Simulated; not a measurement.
## Single-point calculation, with input and output: C$_{2}$H$_{5}$FZn (charge +1)

C$_{2}$H$_{5}$FZn, charge +1, multiplicity 2, computed with UHF, mp2/def2-SVPD.

Some settings of this run were made unusual or wrong on purpose. The geometry comes from this level: PBE0-D4/def2-TZVP.

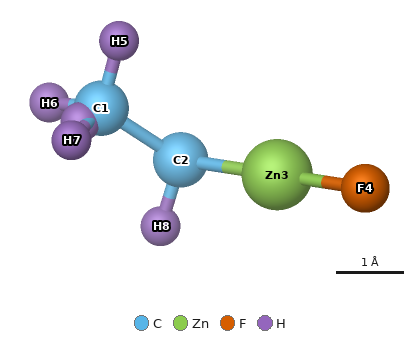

*The structure (ball-and-stick view, seen at a tilt; atoms are numbered from 1 in the order of the input). Sticks mark near contacts.*

Bond lengths as drawn: C–C 1.53 Å, C–H 0.42 to 1.09 Å, C–Zn 1.93 Å, F–Zn 1.76 Å and H–H 0.74 Å.

## The input
```yaml
crystal:
  periodic: [false, false, false]
  atoms:
    - {symbol: C, position_ang: [-0.348242, 1.090720, -0.034207]}
    - {symbol: C, position_ang: [-0.045893, -0.275777, 0.575226]}
    - {symbol: Zn, position_ang: [0.696214, -1.573523, -0.642116]}
    - {symbol: F, position_ang: [1.372678, -2.758467, -1.749047]}
    - {symbol: H, position_ang: [-1.073486, 1.025577, -0.848695]}
    - {symbol: H, position_ang: [-0.765455, 1.771866, 0.714478]}
    - {symbol: H, position_ang: [0.547963, 1.567461, -0.438122]}
    - {symbol: H, position_ang: [0.658525, -0.177658, 1.406930]}
    - {symbol: H, position_ang: [-0.048242, 1.390720, -0.034207]}
basis:
  gaussian: {orbitals: def2-SVPD}
total_charge: 1
magnetization: {spin_polarized: true, initial_magnetization: 1}
hamiltonian: {xc: {name: HF}}
correlation: {method: mp2}
```

Run on 4 threads of Arm Neoverse V1, 23 GiB of memory available, shared host.

Launched with:
```bash
dft run in.yaml --threads 4 --pin off --events-out ev --progress --plain --max-ram 10444MiB
```

## The program's output
```
Functional definition: HF
  name "HF"
  cite "Fock, Z. Phys. 61, 126 (1930) doi:10.1007/BF01340294"
  parent pbe
  exchange = exact_x
  correlation = 0
1334 factors; integrals over basis functions are off by at most 1.2e-3 eV
mean field evaluation 1: about -53148.5579 eV, gradient 4.7e1 eV
mean field evaluation 2: about -53148.6184 eV, gradient 4.7e1 eV
mean field evaluation 4: about -53157.1127 eV, gradient 4.5e0 eV
mean field evaluation 8: about -53157.2620 eV, gradient 6.2e-1 eV
mean field evaluation 16: about -53157.2727 eV, gradient 2.0e-6 eV
mean field evaluation 32: about -53152.0868 eV, gradient 2.9e-2 eV
mean field -53157.27268949 eV, -1953.4937400453 hartree, gradient 2.3e-6 eV, S^2 0.761482; 2 other end points of the search recorded, 0 dependent functions left out
8 core orbitals not correlated: weight in the atoms' cores, before any rotation towards them, 1.000 or more for the frozen orbitals, at most 0.000 for the correlated occupied ones
reference -53157.27268949 eV, -1953.4937400453 hartree; 20, 19 occupied and 109, 110 virtual orbitals, 1334 factors
second order -23.53491251 eV of doubles, -0.00000000 eV of singles
Total energy: -53180.80760200 eV, -1954.3586321276 hartree
```

## Outcome

| quantity | value |
| --- | --- |
| outcome | converged |
| total energy | −53180.8076 eV |
| mean-field energy | −53157.2727 eV |
| ⟨S²⟩ | 0.761 |
| SCF solution under orbital rotations | stable |
| wall time | 7.5 s (CPU time 29 s) |
| peak memory | 0.5 GiB |

A setting was made wrong on purpose: two atoms are placed far too close. The run converged all the same; its numbers are those of the faulty input and shouldn't be used.
